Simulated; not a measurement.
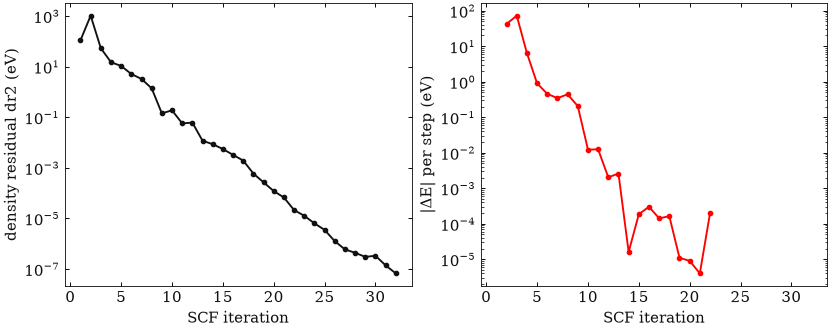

The plot shows the SCF iterations of a calculation: density residual dr2, step-to-step change of the Harris–Foulkes energy. Energy differences below 3 × 10⁻⁶ eV aren't drawn. The starting density is a sum of atomic densities corrected by a trained network.

LiZn8O8 (defect cell, 17 atoms in the cell, total charge +10), run with an electronic-structure code.

```
crystal:
  lattice:
    - [0.0, 0.0, -5.2932332175]
    - [-6.5587815918, 0.0, 0.0]
    - [3.2793907959, 5.6800714763, 0.0]
  atoms:
    - { symbol: Zn, position: [0.479992675, 0.3466024732, 0.1733012366] }
    - { symbol: Zn, position: [0.479992675, 0.8266987634, 0.1733012366] }
    - { symbol: Zn, position: [0.5321516472, 0.3333333333, 0.6666666667] }
    - { symbol: Zn, position: [0.479992675, 0.8266987634, 0.6533975268] }
    - { symbol: Zn, position: [0.9862288972, 0.6666666667, 0.3333333333] }
    - { symbol: Zn, position: [1.0191716532, 0.1745649775, 0.349129955] }
    - { symbol: Zn, position: [1.0191716532, 0.650870045, 0.8254350225] }
    - { symbol: Zn, position: [1.0191716532, 0.1745649775, 0.8254350225] }
    - { symbol: O, position: [0.1082788575, 0.3316861679, 0.165843084] }
    - { symbol: O, position: [0.1082788575, 0.834156916, 0.165843084] }
    - { symbol: O, position: [0.1515895504, 0.3333333333, 0.6666666667] }
    - { symbol: O, position: [0.1082788575, 0.834156916, 0.6683138321] }
    - { symbol: O, position: [0.6121839061, 0.6666666667, 0.3333333333] }
    - { symbol: O, position: [0.6298001272, 0.1603527891, 0.3207055781] }
    - { symbol: O, position: [0.6298001272, 0.6792944219, 0.8396472109] }
    - { symbol: O, position: [0.6298001272, 0.1603527891, 0.8396472109] }
    - { symbol: Li, position: [0.7553027267, 0.0, 0.0] }
  host:
    lattice:
      - [3.2793907959, 0.0, 0.0]
      - [-1.6396953979, 2.8400357382, 0.0]
      - [0.0, 0.0, 5.2932332175]
    atoms:
      - { symbol: Zn, position: [0.6666666667, 0.3333333333, 0.5006044103] }
      - { symbol: Zn, position: [0.3333333333, 0.6666666667, 0.0006044103] }
      - { symbol: O, position: [0.6666666667, 0.3333333333, 0.8797055897] }
      - { symbol: O, position: [0.3333333333, 0.6666666667, 0.3797055897] }
total_charge: 10
basis:
  ecutwfc: 420
  xc_grid: 2
kpoints:
  mp_grid: { grid: [3, 3, 3], shift: [0.0, 0.0, 0.0] }
hamiltonian:
  xc: pbe
scf:
  occupations: { method: gaussian, width: 0.01 }
  max_iter: 60
output:
  forces: true
  eigenvalues: true
```

Run as:
```bash
dft run input.yaml --threads 4 --pin off --max-ram 8192MiB --backend cpu --events-out ev --progress --plain --runs-dir out
```

**How did this run end?**

It converged, after 32 iterations. The residual comes down, with one marked jump up, by a factor of about 9, at step 2.

**Read the residual at the first and at the last step drawn.**

It starts near 100 and ends near 7 × 10⁻⁸ eV.

**Is anything amiss with this input?**

The input holds a fault (a charge that the system can't hold). The SCF closed all the same, which doesn't make the results meaningful for the real system.

Time and hardware: the run behind this (17 atoms in its input) took 9.7 s (wall time) on 4 threads of Arm Neoverse V1, with a peak memory of 0.64 GiB. The machine was shared with other jobs. The program was a development build.
